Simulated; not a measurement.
# LiLuF₄: crystal structure

LiLuF₄ in the tetragonal space group I4₁/a, a = 5.120 Å and c = 10.479 Å. The picture shows the structure after relaxing cell and atoms with PBEsol.

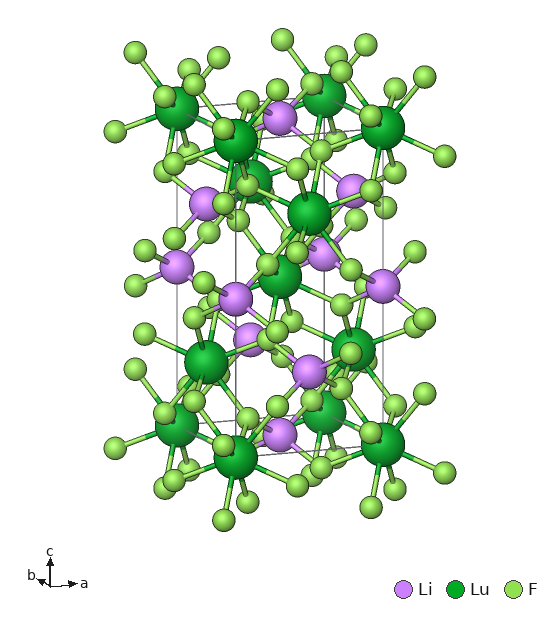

The frame is the conventional cell. Atoms beyond the cell are drawn where they complete the neighbours of those inside.

## Read from the plot

1. How many F atoms surround each Li, and how far away?
2. How many F atoms surround each Lu, and how far away?
3. And seen from F: to which atoms is it bound?

## Answers

1. Four F, 1.89 Å away.
2. Eight F, 2.20–2.26 Å away.
3. To one Li and two Lu.

The structure is taken as given: this run doesn't tell whether it is the form that the compound takes at room conditions.

Measured cost: 5.5 min on 2 threads of Arm Neoverse V2, shared host (cell relaxation, PBEsol, LiLuF4, 12 atoms, k-mesh 6×6×8, cutoff 420 eV).
